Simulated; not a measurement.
# Nb3Te8Mo: properties of a relaxed candidate

This session takes a relaxed cell of Nb3Te8Mo and sets out to see whether it has a gap, which orbitals make up the states near it and how charge is shared, tighten the relaxation and test it by its phonons.

Method: DFT PBE, scalar-relativistic, plane waves, PAW.

1 further run of the same task is left out (set aside as unsound or not needed).

### Step 1. Starting point

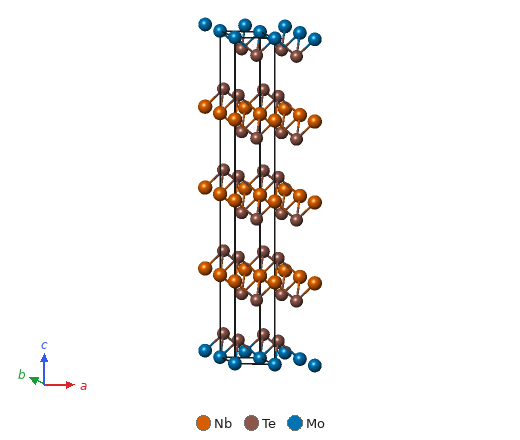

The starting structure, seen slightly off an axis (niobium orange, tellurium brown, molybdenum blue). 2×2×1 cells are drawn. Atoms on the faces are drawn again on the opposite ones.

Structure file:

```cif
data_structure
_symmetry_space_group_name_H-M 'P-3m1'
_symmetry_Int_Tables_number 164
_cell_length_a 3.6460
_cell_length_b 3.6460
_cell_length_c 29.9267
_cell_angle_alpha 90.000
_cell_angle_beta 90.000
_cell_angle_gamma 120.000
_cell_volume 344.52
loop_
_atom_site_label
_atom_site_type_symbol
_atom_site_symmetry_multiplicity
_atom_site_Wyckoff_symbol
_atom_site_fract_x
_atom_site_fract_y
_atom_site_fract_z
_atom_site_occupancy
Nb1 Nb 2 c 0.00000 0.00000 0.74804 1
Nb2 Nb 1 b 0.00000 0.00000 0.50000 1
Te1 Te 2 d 0.66667 0.33333 0.94007 1
Te2 Te 2 d 0.66667 0.33333 0.18967 1
Te3 Te 2 d 0.66667 0.33333 0.43787 1
Te4 Te 2 d 0.66667 0.33333 0.68603 1
Mo1 Mo 1 a 0.00000 0.00000 0.00000 1
```

The cell was relaxed beforehand at this level, from a generated guess; it needn't be the stable form of this composition. At a tolerance of 0.05 Å it has space group P-3m1 (No. 164); it has 28.71 Å³/atom, an uncorrected energy of -0.34 eV/atom over the elements.

### Step 2. Bands, states and charges

Contents of input.yaml:

```yaml
crystal:
  lattice:
    - [3.645972568, 0.0, 0.0]
    - [-1.822986284, 3.1575048654, 0.0]
    - [0.0, 0.0, 29.9266765689]
  atoms:
    - { symbol: Nb, position: [0.0, 0.0, 0.7480354476] }
    - { symbol: Nb, position: [0.0, 0.0, 0.2519645524] }
    - { symbol: Nb, position: [0.0, 0.0, 0.5] }
    - { symbol: Te, position: [0.6666666667, 0.3333333333, 0.9400668017] }
    - { symbol: Te, position: [0.6666666667, 0.3333333333, 0.189671768] }
    - { symbol: Te, position: [0.6666666667, 0.3333333333, 0.4378690203] }
    - { symbol: Te, position: [0.6666666667, 0.3333333333, 0.6860327433] }
    - { symbol: Te, position: [0.3333333333, 0.6666666667, 0.810328232] }
    - { symbol: Te, position: [0.3333333333, 0.6666666667, 0.0599331983] }
    - { symbol: Te, position: [0.3333333333, 0.6666666667, 0.3139672567] }
    - { symbol: Te, position: [0.3333333333, 0.6666666667, 0.5621309797] }
    - { symbol: Mo, position: [0.0, 0.0, 0.0] }
basis:
  ecutwfc: 420
kpoints:
  mp_grid: { grid: [12, 12, 2] }
  band_path:
    path:
      - [[0.0, 0.0, 0.0], [0.5, 0.0, 0.0], [0.33333333, 0.33333333, 0.0], [0.0, 0.0, 0.0], [0.0, 0.0, 0.5], [0.5, 0.0, 0.5], [0.33333333, 0.33333333, 0.5], [0.0, 0.0, 0.5]]
      - [[0.5, 0.0, 0.5], [0.5, 0.0, 0.0]]
      - [[0.33333333, 0.33333333, 0.5], [0.33333333, 0.33333333, 0.0]]
    npoints: 10
hamiltonian:
  xc: pbe
scf:
  occupations: { method: gaussian, width: 0.1 }
  n_extra_bands: 30
output:
  forces: true
  stress: true
  eigenvalues: true
  populations: true
  dos: { projected: true, de: 0.02, nscf_kmesh: { grid: [15, 15, 3] } }
  bader: false
  write_density: true
  write_potential: true
  elf: true
  volumetric_format: npy
```

Started as:

```sh
> dft run input.yaml --threads 4 --pin off --max-ram 8192MiB --backend cpu --events-out ev --progress --plain --runs-dir out
```

Log:

```text
Warning: RAYON_NUM_THREADS=4 ignored (pool sized by the plan → 4); use --threads N
scf.n_extra_bands = 30 over 91 filled bands (N_el = 181.0): the run solves 121 bands
Engine: dft, x86_64-unknown-linux-gnu
Pseudopotentials: kind: paw
Pseudopotential: Nb, paw, valence charge 13, recommended cutoff 420 eV (normal), Nb.paw
Pseudopotential: Te, paw, valence charge 16, recommended cutoff 420 eV (normal), Te.paw
Pseudopotential: Mo, paw, valence charge 14, recommended cutoff 420 eV (normal), Mo.paw
Functional definition: PBE
  parameter kappa = 0.804
  parameter beta = 0.06672455060314922
  exchange = pbe_x(kappa = kappa, mu = beta*pi^2/3)
  correlation = pbe_c(beta = beta)
Crystal: 12 atoms, lattice volume = 344.521 Å³
Basis set: ecut = 420 eV, 6641 PW (Γ), exchange–correlation on 50×50×432 points (8 copies of the dense FFT grid, shifted against one another)
Bands: 121, of which v1, the nominal top of the filled ones, is band 91 counted from 1 (90 counted from 0)
Symmetry: 12 space group operations
Space group: P-3m1 (ITA 164), of the structure as read, at distance tolerance 7.0e-5 Å
k-points: 38 of 288
Non-local potential: Nb, projectors of the file, l = 0: 3, l = 1: 2, l = 2: 2, l = 3: 1
Non-local potential: Te, projectors of the file, l = 0: 2, l = 1: 2, l = 2: 2, l = 3: 2
Non-local potential: Mo, projectors of the file, l = 0: 3, l = 1: 2, l = 2: 2, l = 3: 1
PAW form: soft (Blöchl's): semilocal exchange-correlation on the pseudo side does not see the compensation charge
PAW one-centre angular grid: Nb, 590 points (default); XC on 64 Gauss nodes
PAW one-centre angular grid: Te, 590 points (default); XC on 64 Gauss nodes
PAW one-centre angular grid: Mo, 590 points (default); XC on 64 Gauss nodes
Initial density: superposition of atomic densities (neutral atoms: chi_scale 0, normalization atom), corrected by the library's trained network
Initial wavefunctions: pseudopotential atomic-orbital guess
Functional: x = pbe(κ = 0.804, μ = 0.2195149727645171), c = pbe(β = 0.06672455060314922)
SCF iter   1: F=—  HF=-74456.595988 eV  |F-HF|=—  |Δ(HF+E_count)|=         —  Δρ=2.97e-3  dr2=8.23e-2  ethr=1.77e-3  ⟨swp⟩=6.0  Hψ=17593  notcnv=0  defer=291
preconditioner: auto → LDOS  [metal: Δε(μ)=0.005 eV  Ē_g=8.464 eV  σ=0.100 eV  W_gap=0.03  n_scr=100 (ndim 8)  ℏωp=16.6 eV  f_vac=0.070  D(μ)=8.33/eV (n_scr^D=60)  β→1.0]
SCF iter   2: F=—  HF=-74456.592409 eV  |F-HF|=—  |Δ(HF+E_count)|=   3.58e-3  Δρ=1.48e-3  dr2=2.20e-2  ethr=4.55e-5  ⟨swp⟩=2.0  Hψ=6552  notcnv=0  defer=395
SCF iter   3: F=—  HF=-74456.591014 eV  |F-HF|=—  |Δ(HF+E_count)|=   1.39e-3  Δρ=6.71e-4  dr2=5.06e-3  ethr=1.22e-5  ⟨swp⟩=2.0  Hψ=4876  notcnv=0  defer=395
SCF iter   4: F=—  HF=-74456.590543 eV  |F-HF|=—  |Δ(HF+E_count)|=   4.71e-4  Δρ=1.49e-4  dr2=1.47e-4  ethr=2.79e-6  ⟨swp⟩=2.0  Hψ=4612  notcnv=0  defer=395
SCF iter   5: F=—  HF=-74456.590509 eV  |F-HF|=—  |Δ(HF+E_count)|=   3.43e-5  Δρ=5.20e-5  dr2=2.79e-5  ethr=8.11e-8  ⟨swp⟩=2.0  Hψ=4975  notcnv=0  defer=395
SCF iter   6: F=—  HF=-74456.590695 eV  |F-HF|=—  |Δ(HF+E_count)|=   1.87e-4  Δρ=1.28e-5  dr2=6.99e-7  ethr=1.54e-8  ⟨swp⟩=2.0  Hψ=4799  notcnv=0  defer=395
SCF iter   7: F=—  HF=-74456.590695 eV  |F-HF|=—  |Δ(HF+E_count)|=   3.94e-8  Δρ=5.20e-6  dr2=2.18e-7  ethr=5.52e-11  ⟨swp⟩=17.5  Hψ=38017  notcnv=0
SCF iter   8: F=-74456.590695 eV  HF=-74456.590695 eV  |F-HF|=2.04e-8  |Δ(HF+E_count)|=   2.21e-9  Δρ=1.52e-6  dr2=2.39e-8  ethr=5.52e-11  ⟨swp⟩=8.0  Hψ=23694  notcnv=0
SCF 1 converged in 8 iterations: F = -74456.590695 eV  dr2 = 2.39e-8
NSCF: frozen V_eff on 93 k-points
NSCF: frozen V_eff on 73 k-points
SCF converged after 8 iterations
Free energy (F): -74456.590695 eV
Harris-Foulkes:  -74456.590695 eV  (|F-HF|=2.04e-8)
Internal energy: -74456.548587 eV  (E = F + TS)
E sigma→0 (E₀):  -74456.569641 eV
Entropy (-TS):   -0.042108 eV (-3.509 meV/atom)
Fermi energy:    10.593713 eV
--- Per-component energies (eV) ---
  E_band       = -2579.823248
  E_kinetic    = 3063.184856
  E_local      = -16199.135997  (includes V_loc(G=0)·N_el)
  E_nonlocal   = -1976.997726
  E_hartree    = 8870.040292
  E_xc         = -1701.947246
  E_vxc        = -1697.854641  (∫ρ·V_xc dr)
  E_paw        = -49722.617530  (= ΣΔE_a)
  E_vpaw       = -3509.098220  (= ΣTr[D̂ρ^β])
  E_aug_tail   = -0.001539  (compensation charges beyond the density's cutoff)
  E_ewald      = -16789.073697
  E_smearing   = -0.042108  (= −TS)
  E_closure    = -0.000000  (closes the sum)
  Σ components = -74456.590695   (vs F -74456.590695, Δ=0.00e0)
--- Forces (eV/Å), atoms counted from 1 ---
  atom   1  Nb    -0.00000000    -0.00000000     0.00243485
  atom   2  Nb     0.00000000     0.00000000    -0.00243485
  atom   3  Nb    -0.00000000     0.00000000     0.00000000
  atom   4  Te     0.00000000    -0.00000000    -0.00189954
  atom   5  Te     0.00000000    -0.00000000    -0.00038409
  atom   6  Te     0.00000000    -0.00000000    -0.00135321
  atom   7  Te     0.00000000    -0.00000000    -0.00209691
  atom   8  Te     0.00000000     0.00000000     0.00038409
  atom   9  Te    -0.00000000     0.00000000     0.00189954
  atom  10  Te     0.00000000     0.00000000     0.00209691
  atom  11  Te     0.00000000     0.00000000     0.00135321
  atom  12  Mo     0.00000000     0.00000000     0.00000000
  max |Σ_I F_I| component: 1.30e-18 eV/Å
--- Stress (GPa, compression-positive) ---
        0.003183       0.000000       0.000000
        0.000000       0.003183       0.000000
       -0.000000       0.000000       0.015687
  P = ⅓ Tr σ = 0.0074 GPa (0.074 kbar)
--- Band table (eV; the first three rows and the last of 38) ---
  k-point 0: bands = ["-50.8185", "-44.7354", "-44.7091", "-44.7091", "-26.5531", "-26.5531", "-26.5433", "-26.5433", "-26.4815", "-26.4815", "-26.4753", "-26.4753", "-26.4492", "-26.4482", "-26.1306", "-26.1306", "-26.1283", "-26.1283", "-26.1103", "-26.1103", "-26.1103", "-26.1103", "-26.1007", "-26.1007", "-26.1007", "-26.1007", "-26.0855", "-26.0855", "-26.0848", "-26.0848", "-26.0669", "-26.0669", "-26.0669", "-26.0669", "-26.0669", "-26.0659", "-26.0540", "-26.0540", "-26.0540", "-26.0540", "-26.0484", "-26.0484", "-26.0343", "-26.0343", "-24.8879", "-24.8879", "-24.8430", "-20.7764", "-20.7722", "-20.7722", "-20.7486", "-20.7486", "-20.7468", "-20.7468", "-20.7468", "-20.7468", "-2.2714", "-1.9373", "-1.8713", "-1.8020", "-1.4311", "-1.1759", "-1.0760", "-0.9919", "5.1515", "5.4355", "5.5966", "6.0189", "7.6535", "7.8901", "7.8901", "8.4136", "8.4479", "8.6524", "8.6524", "8.6789", "8.6789", "8.6799", "8.6799", "9.4207", "9.7344", "9.7474", "9.7474", "10.2895", "10.5848", "10.7184", "10.7184", "10.7443", "10.7443", "10.7443", "10.7443", "10.7764", "11.4673", "11.4673", "11.7469", "11.7469", "11.7937", "11.7937", "11.8206", "11.8206", "13.8474", "13.8474", "14.3019", "14.3019", "14.3748", "14.3748", "14.4306", "14.4306", "15.5559", "15.9518", "16.0782", "16.1850", "16.2620", "16.5234", "16.5611", "17.6639", "18.2136", "18.6107", "18.6628", "18.6628", "18.7823"]
  k-point 1: bands = ["-50.8185", "-44.7354", "-44.7091", "-44.7091", "-26.5531", "-26.5531", "-26.5433", "-26.5433", "-26.4815", "-26.4815", "-26.4753", "-26.4753", "-26.4492", "-26.4482", "-26.1307", "-26.1307", "-26.1283", "-26.1283", "-26.1103", "-26.1103", "-26.1103", "-26.1103", "-26.1007", "-26.1007", "-26.1007", "-26.1007", "-26.0855", "-26.0855", "-26.0848", "-26.0848", "-26.0669", "-26.0669", "-26.0669", "-26.0669", "-26.0669", "-26.0659", "-26.0540", "-26.0540", "-26.0540", "-26.0540", "-26.0484", "-26.0484", "-26.0343", "-26.0343", "-24.8879", "-24.8879", "-24.8430", "-20.7764", "-20.7722", "-20.7722", "-20.7486", "-20.7486", "-20.7468", "-20.7468", "-20.7468", "-20.7468", "-2.2713", "-1.9408", "-1.8598", "-1.8111", "-1.4274", "-1.1853", "-1.0643", "-0.9968", "5.1831", "5.3276", "5.7562", "5.9233", "7.8901", "7.8901", "7.8915", "7.9049", "8.6524", "8.6524", "8.6789", "8.6789", "8.6799", "8.6799", "8.9830", "9.0574", "9.7474", "9.7474", "9.8821", "10.2483", "10.5883", "10.7184", "10.7184", "10.7443", "10.7443", "10.7443", "10.7443", "10.7777", "11.4674", "11.4674", "11.7461", "11.7461", "11.7959", "11.7959", "11.8191", "11.8191", "13.8474", "13.8474", "14.3000", "14.3000", "14.3788", "14.3788", "14.4285", "14.4285", "15.6275", "15.8296", "16.0706", "16.2213", "16.2636", "16.3041", "17.1372", "17.2054", "18.3576", "18.4619", "18.6628", "18.6628", "18.9201"]
  k-point 2: bands = ["-50.8182", "-44.7348", "-44.7085", "-44.7085", "-26.5524", "-26.5520", "-26.5441", "-26.5424", "-26.4821", "-26.4818", "-26.4763", "-26.4752", "-26.4489", "-26.4477", "-26.1305", "-26.1297", "-26.1286", "-26.1274", "-26.1103", "-26.1103", "-26.1094", "-26.1094", "-26.1007", "-26.1007", "-26.0998", "-26.0998", "-26.0860", "-26.0859", "-26.0851", "-26.0847", "-26.0673", "-26.0673", "-26.0670", "-26.0670", "-26.0664", "-26.0655", "-26.0543", "-26.0543", "-26.0541", "-26.0541", "-26.0480", "-26.0480", "-26.0339", "-26.0339", "-24.8945", "-24.8891", "-24.8398", "-20.7821", "-20.7743", "-20.7735", "-20.7567", "-20.7567", "-20.7489", "-20.7489", "-20.7457", "-20.7457", "-2.1830", "-1.8483", "-1.7831", "-1.7134", "-1.3783", "-1.1224", "-1.0241", "-0.9428", "5.2608", "5.5413", "5.7009", "6.1261", "7.3608", "7.7141", "7.9242", "8.0546", "8.2209", "8.5995", "8.6844", "8.7118", "8.7135", "8.8595", "8.9436", "9.4460", "9.6084", "9.6220", "9.7376", "10.1246", "10.2073", "10.2533", "10.4371", "10.4766", "10.5048", "10.5074", "10.6173", "10.7207", "11.2836", "11.5429", "11.6592", "11.7524", "11.8172", "11.9293", "11.9784", "12.0028", "13.3003", "13.7121", "13.8004", "13.8672", "13.9057", "14.1740", "14.2654", "14.3266", "15.8649", "16.3182", "16.4168", "16.6406", "16.7757", "16.9818", "17.0711", "18.0646", "18.1576", "18.3408", "18.5119", "18.6281", "18.7092"]
  k-point 37: bands = ["-50.8125", "-44.7242", "-44.6979", "-44.6979", "-26.5527", "-26.5368", "-26.5368", "-26.5355", "-26.4890", "-26.4890", "-26.4885", "-26.4772", "-26.4417", "-26.4417", "-26.1262", "-26.1210", "-26.1210", "-26.1205", "-26.1048", "-26.1048", "-26.1016", "-26.1016", "-26.0938", "-26.0938", "-26.0922", "-26.0922", "-26.0900", "-26.0900", "-26.0896", "-26.0864", "-26.0717", "-26.0717", "-26.0698", "-26.0698", "-26.0590", "-26.0590", "-26.0589", "-26.0589", "-26.0568", "-26.0568", "-26.0408", "-26.0408", "-26.0269", "-26.0269", "-24.9521", "-24.9521", "-24.7902", "-20.8724", "-20.8724", "-20.8472", "-20.8472", "-20.8468", "-20.8468", "-20.7277", "-20.7000", "-20.7000", "-0.2419", "-0.2419", "0.1088", "0.1088", "0.1232", "0.1232", "0.1412", "0.1412", "5.8612", "6.0165", "6.0165", "6.2307", "6.3138", "6.3646", "6.4178", "6.4178", "6.4334", "6.4334", "6.4566", "6.4566", "7.2304", "7.4703", "7.6170", "7.6170", "7.6200", "7.7038", "7.9630", "7.9630", "8.0053", "8.0053", "8.0313", "8.0313", "10.8415", "10.8415", "10.8548", "11.4692", "11.4692", "11.6552", "11.6552", "11.7818", "11.7818", "11.9540", "11.9819", "11.9837", "12.7744", "12.7744", "13.4367", "13.4367", "13.7774", "13.7774", "13.9864", "13.9864", "14.6510", "14.7532", "15.6451", "15.7621", "16.5897", "16.5897", "16.8438", "16.8438", "17.3678", "17.4330", "17.7045", "17.7045", "17.8304"]
--- Löwdin populations: 12 sites ---
  site symbol       q [e]
     0     Nb     12.9626
     1     Nb     12.9626
     2     Nb     12.9636
     3     Te     15.9087
     4     Te     15.9473
     5     Te     15.9332
     6     Te     15.9329
     7     Te     15.9473
     8     Te     15.9087
     9     Te     15.9329
    10     Te     15.9332
    11     Mo     13.9823
  spilling = 0.003783 (of n_electrons = 181.000000)
```

It took 2.4 min on 4 threads of Intel Xeon at 2.70GHz, shared host; peak memory 2.8 GiB.

Per atom:

```
atom  Löwdin electrons
 Nb1             12.96
 Nb2             12.96
 Nb3             12.96
 Te4             15.91
 Te5             15.95
 Te6             15.93
 Te7             15.93
 Te8             15.95
 Te9             15.91
Te10             15.93
Te11             15.93
Mo12             13.98
```

The Löwdin counts miss 0.68 of the 181 electrons, which the atomic orbitals do not span, so they are no charges.

bands.tsv at the labelled points (eV, zero at the Fermi level; the bands nearest the Fermi level):

| point | band 86 | band 87 | band 88 | band 89 | band 90 | band 91 | band 92 | band 93 |
| --- | --- | --- | --- | --- | --- | --- | --- | --- |
| Γ | 0.12 | 0.12 | 0.15 | 0.15 | 0.15 | 0.15 | 0.18 | 0.87 |
| M | -1.10 | -0.96 | -0.94 | -0.89 | -0.60 | -0.53 | -0.47 | 0.34 |
| K | -2.59 | -2.56 | -2.56 | 0.25 | 0.25 | 0.26 | 0.89 | 0.89 |
| Γ | 0.12 | 0.12 | 0.15 | 0.15 | 0.15 | 0.15 | 0.18 | 0.87 |
| A | 0.12 | 0.12 | 0.15 | 0.15 | 0.15 | 0.15 | 0.18 | 0.87 |
| L | -1.09 | -0.96 | -0.94 | -0.88 | -0.61 | -0.52 | -0.47 | 0.34 |
| H | -2.59 | -2.56 | -2.56 | 0.25 | 0.25 | 0.26 | 0.88 | 0.88 |
| A | 0.12 | 0.12 | 0.15 | 0.15 | 0.15 | 0.15 | 0.18 | 0.87 |
| L | -1.09 | -0.96 | -0.94 | -0.88 | -0.61 | -0.52 | -0.47 | 0.34 |
| M | -1.10 | -0.96 | -0.94 | -0.89 | -0.60 | -0.53 | -0.47 | 0.34 |
| H | -2.59 | -2.56 | -2.56 | 0.25 | 0.25 | 0.26 | 0.88 | 0.88 |
| K | -2.59 | -2.56 | -2.56 | 0.25 | 0.25 | 0.26 | 0.89 | 0.89 |

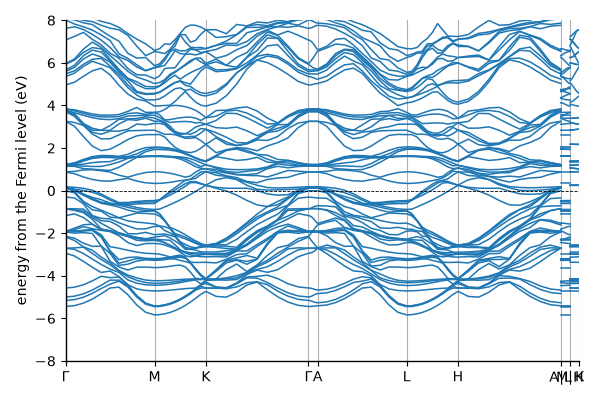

Bands along the path. Deeper bands lie below the window drawn.

Counts of states by energy window (eV from the Fermi level), total and by projection:

```
from  to  total  Nb 4d  Te 5p  Mo 4d
  -5  -4  10.35   1.44   7.40   0.60
  -4  -3  10.34   1.98   6.45   1.12
  -3  -2  13.23   3.19   8.12   1.22
  -2  -1   9.81   2.65   5.77   0.91
  -1   0   7.16   2.84   2.96   1.11
   0   1   8.03   2.66   2.56   2.52
   1   2  11.52   7.00   3.42   0.58
   2   3   7.92   2.81   3.00   1.02
   3   4   7.49   2.87   3.10   0.13
   4   5   2.91   0.19   0.37   0.06
   5   6   7.51   0.34   0.85   0.05
```

Below -5 eV lie 130 or so more states.

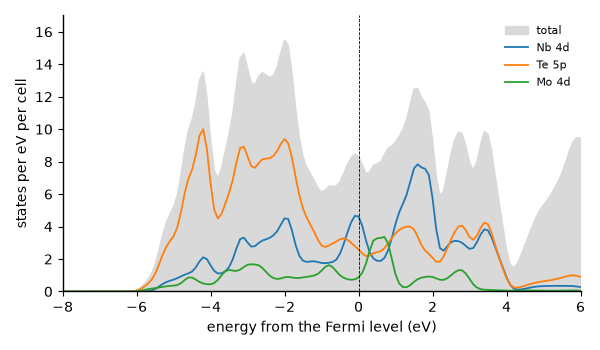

Total and projected density of states, smoothed over about 0.40 eV.

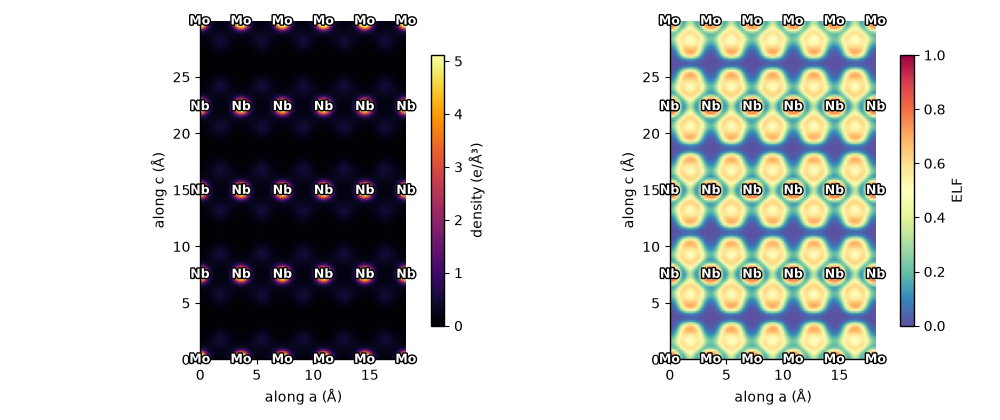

Density (left) and ELF (right) in a lattice plane of the grid's cell (edges 3.65 and 29.93 Å, at 0.000 of the third edge), which holds Nb and Mo. Only atoms in the plane are labelled; the density scale stops at 5.11 e/Å³. Both are smooth fields of the valence electrons: close to the nuclei they are not physical.

The highest ELF values outside the cores: 0.83 beside Te, off the lines to its neighbours, 1.4 Å from Te; 0.64 on the Te–Nb line, 1.2 Å from Te; 0.61 on the Te–Mo line, 1.3 Å from Te.

(Continued in part 2 of 3.)
